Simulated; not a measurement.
# Single-point calculation, with input and output: Eu2PI

Eu2PI (R-3m, 4 atoms in the cell), computed with DFT PBEsol+U, scalar-relativistic, plane waves, PAW, Ueff = 6 eV on Eu f, spin-polarised.

The structure derives from an entry of the Crystallography Open Database. Figures and captions count atoms from 1; the log counts them from 0 in places.

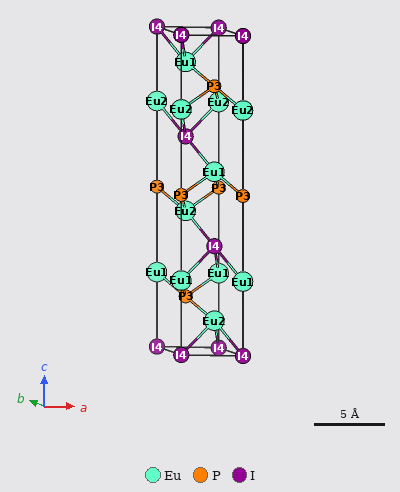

Figure 1. The input geometry (ball-and-stick view of the cell 3 times as large as that of the calculation, set on its symmetry axes, seen slightly off an axis; atoms are numbered from 1 in the order of the input). An atom can appear more than once, as a periodic image. Near neighbours in the periodic cell (some may lie outside the picture): Eu has 3 I at 3.48 Å and 3 P at 3.00 Å; P has 6 Eu at 3.00 Å; I has 6 Eu at 3.48 Å.

## Input file
```yaml
crystal:
  lattice:
    - [2.22988312, 1.28742362, 7.73428031]
    - [-2.22988312, 1.28742362, 7.73428031]
    - [0.0, -2.57484724, 7.73428031]
  atoms:
    - { symbol: Eu, position: [0.23266, 0.23266, 0.23266], spin: 7.0 }
    - { symbol: Eu, position: [0.76734, 0.76734, 0.76734], spin: 7.0 }
    - { symbol: P, position: [0.5, 0.5, 0.5] }
    - { symbol: I, position: [0.0, 0.0, 0.0] }
basis:
  ecutwfc: 420
kpoints:
  mp_grid: { grid: [6, 6, 6] }
hamiltonian:
  xc: pbesol
  hubbard: { sites: [{ species: Eu, l: f, u_eff: 6.0 }] }
scf:
  occupations: { method: gaussian, width: 0.1 }
  lower_state_search: "off"
output:
  forces: true
  stress: true
  eigenvalues: true
  populations: true
  hubbard: { sites: [{ species: Eu, l: f }] }
magnetization:
  spin_polarized: true
```

Hardware: 8 threads of AMD EPYC (Zen 5), 32 GiB of memory available, shared host.

Launched with:
```bash
dft run input.yaml --threads 8 --pin off --max-ram 14336MiB --backend cpu --events-out ev --progress --plain --runs-dir out
```

## Log
```
basis.fft_grid_basis auto: the FFT boxes are laid along the combinations [[1, 0, -1], [0, 1, -1], [0, 0, 1]] of the cell's own vectors, 4.460, 4.460 and 8.152 Å long. The dense box has 30×30×60 points. Along the cell's own vectors, as sized, it would have 60×60×60, 4.00 times as many. Of the 12 symmetry operations that the crystal satisfies within crystal.symmetry.tolerance (time reversal apart; of a slab, those that keep its plane) the dense box along the cell's own vectors carries 12, and the one as laid loses 8 of those. basis.fft_grid_basis: typed keeps the cell's own vectors: state it where this run's energies or levels are differenced outside the engine with another run's, or held beside a run that keeps those vectors.
Eu: projections on atomic orbitals take those of the free atom [Kr 4d10] 4f7 5s2 5p6 5d0 6s2, of charge +0.00 (hamiltonian.pseudopotentials.projection_atoms); the dataset's partial waves leave at most 1.0e-3 of an orbital's norm unspanned inside its sphere
P: projections on atomic orbitals take those of the free atom [Ne] 3s2 3p3, of charge +0.00 (hamiltonian.pseudopotentials.projection_atoms); the dataset's partial waves leave at most 1.0e-7 of an orbital's norm unspanned inside its sphere
I: projections on atomic orbitals take those of the free atom [Kr] 4d10 5s2 5p5, of charge +0.00 (hamiltonian.pseudopotentials.projection_atoms); the dataset's partial waves leave at most 9.4e-6 of an orbital's norm unspanned inside its sphere
Engine: dft, x86_64-unknown-linux-gnu
Pseudopotentials: kind: paw
Pseudopotential: Eu, paw, valence charge 17, recommended cutoff 420 eV (normal), Eu.paw
Pseudopotential: P, paw, valence charge 5, recommended cutoff 420 eV (normal), P.paw
Pseudopotential: I, paw, valence charge 17, recommended cutoff 420 eV (normal), I.paw
Functional definition: PBEsol
  exchange = pbesol_x
  correlation = pbesol_c
Crystal: 4 atoms, lattice volume = 133.222 Å³
Basis set: ecut = 420 eV, 2623 PW (Γ), FFT grids on a1−a3, a2−a3, a3, exchange–correlation on 60×60×120 points (8 copies of the dense FFT grid, shifted against one another)
Bands: 42, of which v1, the nominal top of the filled ones, is band 28 counted from 1 (27 counted from 0)
Symmetry: 12 space group operations
Space group: R-3m (ITA 166), of the structure as read, at distance tolerance 5.1e-5 Å
Magnetic group: BNS 166.97 (UNI 1327), of the structure as read, at distance tolerance 5.1e-5 Å
k-points: 32 of 216
Non-local potential: Eu, projectors of the file, l = 0: 3, l = 1: 2, l = 2: 2, l = 3: 3
Non-local potential: P, projectors of the file, l = 0: 2, l = 1: 2, l = 2: 2
Non-local potential: I, projectors of the file, l = 0: 2, l = 1: 2, l = 2: 2, l = 3: 2
PAW form: soft (Blöchl's): semilocal exchange-correlation on the pseudo side does not see the compensation charge
PAW frozen core: Eu, regenerated for the run's functional, and the local potential with it (the file was generated under x = pbe(κ = 0.804, μ = 0.2195149727645171), c = pbe(β = 0.06672455060314922))
PAW frozen core: P, regenerated for the run's functional, and the local potential with it (the file was generated under x = pbe(κ = 0.804, μ = 0.2195149727645171), c = pbe(β = 0.06672455060314922))
PAW frozen core: I, regenerated for the run's functional, and the local potential with it (the file was generated under x = pbe(κ = 0.804, μ = 0.2195149727645171), c = pbe(β = 0.06672455060314922))
PAW one-centre angular grid: Eu, 590 points (default); XC on 64 Gauss nodes
PAW one-centre angular grid: P, 110 points (default); XC on 64 Gauss nodes
PAW one-centre angular grid: I, 590 points (default); XC on 64 Gauss nodes
Initial density: superposition of atomic densities (chi_scale 0.1, normalization cell)
Starting moments: Σ|m| = 14 μB on 2 of 4 sites
Initial wavefunctions: pseudopotential atomic-orbital guess
Functional: x = pbesol(κ = 0.804, μ = 0.12345679012345678), c = pbesol(β = 0.046)
SCF iter   1: F=—  HF=-25503.901252 eV  |F-HF|=—  |Δ(HF+E_count)|=         —  Δρ=2.52e-1 (↑2.52e-1 ↓1.90e-1)  dr2=8.89e0  dr2_m=5.93e1  M=14.000 μB ∫|m|=14.603 μB  β_m=1.00  ethr=3.10e-3  ⟨swp⟩=6.5  Hψ=11040  notcnv=0
preconditioner: auto → Resta (q_TF=auto, 2.361 Å⁻¹)  ε∞=3.8  [insulator: Δε(μ)=0.713 eV  Ē_g=12.518 eV  σ=0.100 eV  W_gap=1.00  n_scr=28 (ndim 8)  ℏωp=20.8 eV  f_vac=0.000  D(μ)=0.00/eV (n_scr^D=0)  ε∞_Penn≈3.8]
spin=Collinear: Resta preconditioning applied to the charge; magnetization (m = ρ↑ − ρ↓) channel mixes plain (no charge-response kernel on spin).
SCF iter   2: F=—  HF=-25490.124091 eV  |F-HF|=—  |Δ(HF+E_count)|=    1.38e1  Δρ=4.31e-2 (↑4.31e-2 ↓1.92e-2)  dr2=2.76e0  dr2_m=1.03e0  M=14.000 μB ∫|m|=14.383 μB  β_m=1.00  ethr=3.10e-3  ⟨swp⟩=4.8  Hψ=6969  notcnv=0  defer=271
SCF iter   3: F=—  HF=-25494.641501 eV  |F-HF|=—  |Δ(HF+E_count)|=    4.52e0  Δρ=8.18e-3 (↑8.18e-3 ↓4.90e-3)  dr2=3.78e-1  dr2_m=1.11e-2  M=14.000 μB ∫|m|=14.308 μB  β_m=1.00  ethr=3.10e-3  ⟨swp⟩=6.4  Hψ=7723  notcnv=0  defer=267
SCF iter   4: F=—  HF=-25500.326316 eV  |F-HF|=—  |Δ(HF+E_count)|=    5.68e0  Δρ=4.53e-3 (↑4.41e-3 ↓4.53e-3)  dr2=8.46e-2  dr2_m=1.09e-2  M=14.000 μB ∫|m|=14.296 μB  β_m=0.30  ethr=6.75e-4  ⟨swp⟩=5.3  Hψ=6448  notcnv=0  defer=274
SCF iter   5: F=—  HF=-25503.840233 eV  |F-HF|=—  |Δ(HF+E_count)|=    3.51e0  Δρ=4.45e-3 (↑4.39e-3 ↓4.45e-3)  dr2=3.71e-3  dr2_m=2.26e-2  M=14.000 μB ∫|m|=14.277 μB  β_m=0.30  ethr=1.51e-4  ⟨swp⟩=4.7  Hψ=5445  notcnv=0  defer=272
Mixer restart at iter 5: flushing history
spin-set hold released at iteration 5 (site moments contracting): the magnetisation degrees of freedom join the quasi-Newton model from the next iteration; the mixer history was flushed
SCF iter   6: F=—  HF=-25505.153233 eV  |F-HF|=—  |Δ(HF+E_count)|=    1.31e0  Δρ=4.66e-3 (↑3.64e-3 ↓4.66e-3)  dr2=2.18e-3  dr2_m=2.04e-2  M=14.000 μB ∫|m|=14.274 μB  β_m=0.64  ethr=6.62e-6  ⟨swp⟩=2.8  Hψ=5773  notcnv=0  defer=270
SCF iter   7: F=—  HF=-25506.460631 eV  |F-HF|=—  |Δ(HF+E_count)|=    1.31e0  Δρ=3.50e-3 (↑3.50e-3 ↓1.13e-3)  dr2=6.17e-3  dr2_m=6.49e-3  M=14.000 μB ∫|m|=14.267 μB  β_m=0.65  ethr=3.90e-6  ⟨swp⟩=4.4  Hψ=6725  notcnv=0  defer=272
SCF iter   8: F=—  HF=-25506.459134 eV  |F-HF|=—  |Δ(HF+E_count)|=   1.50e-3  Δρ=8.14e-4 (↑3.35e-4 ↓8.14e-4)  dr2=4.57e-4  dr2_m=3.57e-4  M=14.000 μB ∫|m|=14.272 μB  β_m=0.65  ethr=3.90e-6  ⟨swp⟩=2.6  Hψ=4615  notcnv=0  defer=267
SCF iter   9: F=—  HF=-25506.459599 eV  |F-HF|=—  |Δ(HF+E_count)|=   4.65e-4  Δρ=3.71e-4 (↑2.21e-4 ↓3.71e-4)  dr2=3.87e-5  dr2_m=1.04e-4  M=14.000 μB ∫|m|=14.273 μB  β_m=0.83  ethr=8.16e-7  ⟨swp⟩=2.3  Hψ=4277  notcnv=0  defer=267
SCF iter  10: F=—  HF=-25506.459744 eV  |F-HF|=—  |Δ(HF+E_count)|=   1.45e-4  Δρ=9.68e-5 (↑6.91e-5 ↓9.68e-5)  dr2=2.94e-6  dr2_m=8.10e-6  M=14.000 μB ∫|m|=14.273 μB  β_m=0.91  ethr=6.92e-8  ⟨swp⟩=2.0  Hψ=4010  notcnv=0  defer=267
SCF iter  11: F=—  HF=-25506.459755 eV  |F-HF|=—  |Δ(HF+E_count)|=   1.04e-5  Δρ=1.51e-5 (↑1.51e-5 ↓1.27e-5)  dr2=4.50e-7  dr2_m=1.83e-7  M=14.000 μB ∫|m|=14.274 μB  β_m=0.84  ethr=5.24e-9  ⟨swp⟩=2.1  Hψ=4095  notcnv=0  defer=267
SCF iter  12: F=-25506.459755 eV  HF=-25506.459755 eV  |F-HF|=1.98e-8  |Δ(HF+E_count)|=   1.81e-7  Δρ=2.04e-6 (↑1.99e-6 ↓2.04e-6)  dr2=4.81e-8  dr2_m=3.28e-10  M=14.000 μB ∫|m|=14.274 μB  ethr=1.79e-10  ⟨swp⟩=24.0  Hψ=22251  notcnv=0
SCF 1 converged in 12 iterations: F = -25506.459755 eV  dr2 = 4.81e-8
  greatest PAW one-centre occupation: 1.000 electrons in one spin orbital (limit 2), on the Eu atom at site 1 (counted from 0), in its partial waves of l = 0
```

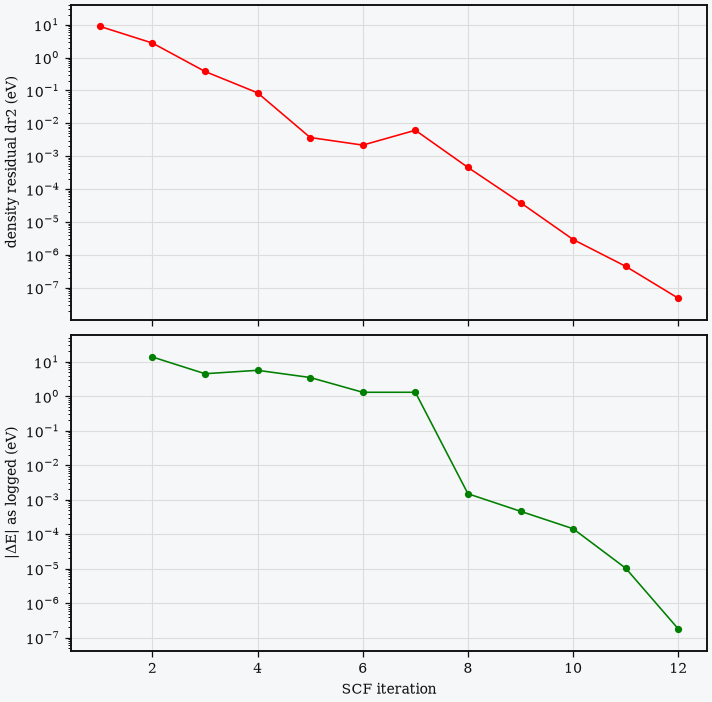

Figure 2. Convergence of the self-consistent field: density residual dr2 and size of the energy change against the SCF iteration. The residual comes down, with one marked jump up, by a factor of about 3, at step 7.

```
SCF converged after 12 iterations
Magnetization: 14.0000 μB (35.0000 up, 21.0000 down)
Absolute magnetization: 14.2741 μB (∫|ρ↑−ρ↓|, with the PAW one-centre terms)
Spin contamination: 0.0198 ħ² per cell (⟨S²⟩ above its minimum at these occupations)
Per-site moments (μB) at R_I (Å): [(6.871925545020916, 1.2357464743654167), (6.871925545020914, 1.2357464743654165), (-0.10460822774577423, 1.2357464743654165), (-0.024592648887501, 1.4340710315016558)]
Free energy (F): -25506.459755 eV
Harris-Foulkes:  -25506.459755 eV  (|F-HF|=1.98e-8)
Internal energy: -25506.459755 eV  (E = F + TS)
E sigma→0 (E₀):  -25506.459755 eV
Fermi energy:    8.524455 eV
--- Per-component energies (eV) ---
  E_band       = -449.912871
  E_kinetic    = 958.051152
  E_local      = -6280.684995  (includes V_loc(G=0)·N_el)
  E_nonlocal   = 913.269977
  E_hartree    = 2738.762087
  E_xc         = -537.389342
  E_vxc        = -590.473439  (∫ρ·V_xc dr)
  E_hubbard    = 0.195743  (on-site DFT+U / exact-exchange correction)
  E_vhub       = -41.531071  (the Hubbard potential's part of the band-sum identity)
  E_paw        = -17874.817080  (= ΣΔE_a)
  E_vpaw       = -886.066224  (= ΣTr[D̂ρ^β])
  E_aug_tail   = 0.000035  (compensation charges beyond the density's cutoff)
  E_ewald      = -5425.479232
  E_core_change = 1.631900  (= ΣΔE_core)
  E_smearing   = -0.000000  (= −TS)
  E_closure    = -0.000000  (closes the sum)
  Σ components = -25506.459755   (vs F -25506.459755, Δ=0.00e0)
--- Forces (eV/Å), atoms counted from 1 ---
  atom   1  Eu     0.00000000     0.00000000    -0.13448482
  atom   2  Eu     0.00000000    -0.00000000     0.13448482
  atom   3  P      0.00000000     0.00000000     0.00000000
  atom   4  I      0.00000000     0.00000000     0.00000000
  max |Σ_I F_I| component: 2.78e-17 eV/Å
--- Stress (GPa, compression-positive) ---
       -1.962643       0.000000       0.000000
        0.000000      -1.962643       0.000000
        0.000000       0.000000      -1.764225
  P = ⅓ Tr σ = -1.8965 GPa (-18.965 kbar)
--- Band table (eV; the first three rows and the last of 64) ---
  k-point 0 ↑: bands = ["-37.4330", "-37.4330", "-37.4330", "-37.4207", "-37.4207", "-31.6144", "-31.6017", "-10.6707", "-10.4519", "-10.4450", "-10.4450", "-10.4114", "-10.4114", "-5.2796", "-0.0916", "3.8723", "5.3749", "5.3749", "6.3935", "6.5455", "6.5455", "6.7455", "6.7670", "6.7742", "6.7742", "6.8403", "6.8524", "6.8524", "6.8806", "6.8806", "6.9004", "6.9084", "7.7118", "8.1514", "8.1514", "9.9073", "10.5394", "10.5394", "10.5825", "11.3344", "11.3344", "12.0464"]
  k-point 1 ↑: bands = ["-37.4330", "-37.4330", "-37.4329", "-37.4207", "-37.4206", "-31.6126", "-31.6016", "-10.6518", "-10.4950", "-10.4563", "-10.4465", "-10.4346", "-10.4138", "-5.2252", "-0.0133", "4.0349", "4.9009", "5.2844", "6.4151", "6.4903", "6.5610", "6.7590", "6.7904", "6.7912", "6.8001", "6.8293", "6.8481", "6.8644", "6.8709", "6.8763", "6.8815", "6.9250", "7.4871", "7.6821", "8.0272", "10.1489", "10.6278", "10.9909", "11.0797", "11.5062", "11.5433", "12.1232"]
  k-point 2 ↑: bands = ["-37.4331", "-37.4330", "-37.4329", "-37.4206", "-37.4204", "-31.6088", "-31.6018", "-10.6187", "-10.5618", "-10.4919", "-10.4769", "-10.4507", "-10.4208", "-5.1186", "0.1598", "4.0865", "4.3166", "5.1127", "6.2487", "6.5980", "6.6320", "6.7885", "6.7980", "6.8075", "6.8180", "6.8278", "6.8385", "6.8565", "6.8642", "6.8676", "6.8747", "6.9522", "7.1083", "7.4982", "7.8790", "9.7177", "10.9152", "11.2178", "11.7692", "11.9231", "12.2762", "12.7626"]
  k-point 31 ↓: bands = ["-37.4393", "-37.4388", "-37.4388", "-37.4260", "-37.4260", "-28.5026", "-28.4857", "-8.3845", "-8.2140", "-8.1184", "-8.1184", "-8.0768", "-8.0768", "-5.1995", "-0.0929", "4.4223", "5.5173", "5.5173", "6.4579", "7.6548", "7.6548", "10.5442", "11.5566", "11.5566", "11.7512", "12.4093", "12.4969", "12.4969", "12.8755", "13.1647", "13.1647", "13.8829", "13.8829", "15.3509", "16.3934", "17.1128", "17.1128", "17.1935", "17.2440", "17.3253", "17.3253", "17.5105"]
Occupation matrices written to [file]
--- Löwdin populations: 4 sites ---
  site symbol       q [e]    m [muB]
     0     Eu     16.7704     7.0860
     1     Eu     16.7704     7.0860
     2      P      5.3884    -0.1498
     3      I     17.0009    -0.0354
  spilling = 0.001247 (of n_electrons = 56.000000)
--- Occupation matrices: 2 shells (run DFT+U table (all-electron-ortho-atomic); ε = 2.65e-3) ---
  Eu0 f_4F: site group C3v (3m)
  Eu0 f_4F up     Tr n = 6.9772  λ = 0.995 0.996 0.996 0.997 0.997 0.997 0.998  [7× z3 0.14 E(0.57)]
  Eu0 f_4F dn     Tr n = 0.0099  λ = 0.000 0.001 0.001 0.001 0.002 0.002 0.002  [7× z3 0.14 E(0.57)]
  Eu1 f_4F: site group C3v (3m)
  Eu1 f_4F up     Tr n = 6.9772  λ = 0.995 0.996 0.996 0.997 0.997 0.997 0.998  [7× z3 0.14 E(0.57)]
  Eu1 f_4F dn     Tr n = 0.0099  λ = 0.000 0.001 0.001 0.001 0.002 0.002 0.002  [7× z3 0.14 E(0.57)]
  Tr n, λ and their labels are of the run-group-symmetrised matrices; stabiliser: 12 of 24 elements of G0×{1,Θ} (closed), max defect 8.1e-15 at τ = 5.6e-4
```

## File populations.tsv
```
# site	symbol	l	j	q_up	q_dn
# orbitals = lowdin
# n_electrons = 56.000000
# spilling = 0.001247
# projection_atom_Eu: [Kr 4d10] 4f7 5s2 5p6 5d0 6s2
# projection_atom_P: [Ne] 3s2 3p3
# projection_atom_I: [Kr] 4d10 5s2 5p5
0	Eu	0_5S	-	0.982268	0.984828
0	Eu	0_6S	-	0.221776	0.204961
0	Eu	1_5P	-	2.991349	2.986027
0	Eu	2_5D	-	0.752684	0.653290
0	Eu	3_4F	-	6.980137	0.013093
1	Eu	0_5S	-	0.982268	0.984828
1	Eu	0_6S	-	0.221776	0.204961
1	Eu	1_5P	-	2.991349	2.986027
1	Eu	2_5D	-	0.752684	0.653290
1	Eu	3_4F	-	6.980137	0.013093
2	P	0_3S	-	0.702532	0.716028
2	P	1_3P	-	1.916774	2.053059
3	I	0_5S	-	0.905615	0.906241
3	I	1_5P	-	2.577949	2.612811
3	I	2_4D	-	4.999191	4.999126
```

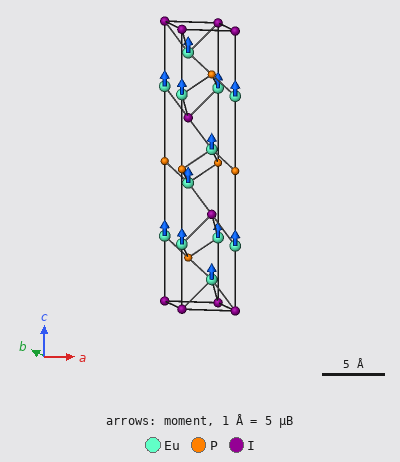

Figure 3. Magnetic moments of the sites as blue arrows (ball-and-stick view of the cell 3 times as large as that of the calculation, set on its symmetry axes, seen slightly off an axis); small moments hardly show. The run is collinear, so the axis drawn is arbitrary. Site moments: Eu1, Eu2 (6.87 μB); P3 (−0.10 μB). They are counted near the atoms and needn't add up to the moment of the cell. Atoms are counted from 1 in the order of the input.

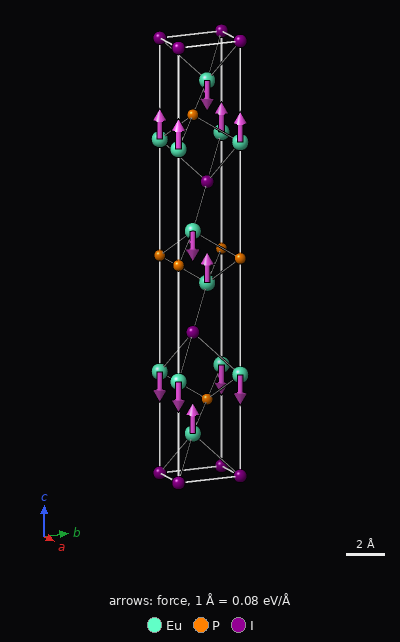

Figure 4. Forces on the atoms as pink arrows (ball-and-stick view of the cell 3 times as large as that of the calculation, set on its symmetry axes, seen slightly off an axis). The largest act on Eu1, Eu2 (0.13 eV/Å). Atoms are counted from 1 in the order of the input and aren't labelled in the picture. The geometry is not a stationary point of this energy.

## Key numbers

| quantity | value |
| --- | --- |
| outcome | converged |
| space group (tolerance 0.01 Å) | R-3m (166) |
| electrons treated | 56 |
| free energy | −25506.4598 eV |
| Fermi energy | 8.524 eV |
| gap on the k-point mesh | 0.75 eV |
| net moment of the cell | 14.00 μB |
| integrated absolute moment | 14.27 μB |
| pressure | −1.90 GPa |
| largest force (length of the vector) | 0.134 eV/Å |
| wall time | 2.5 s (CPU time 16 s) |
| peak memory | 1 GiB |

## Notes

The electronic state found may not be the lowest one. DFT+U on an f shell has many self-consistent states, and spin–orbit coupling is left out here.
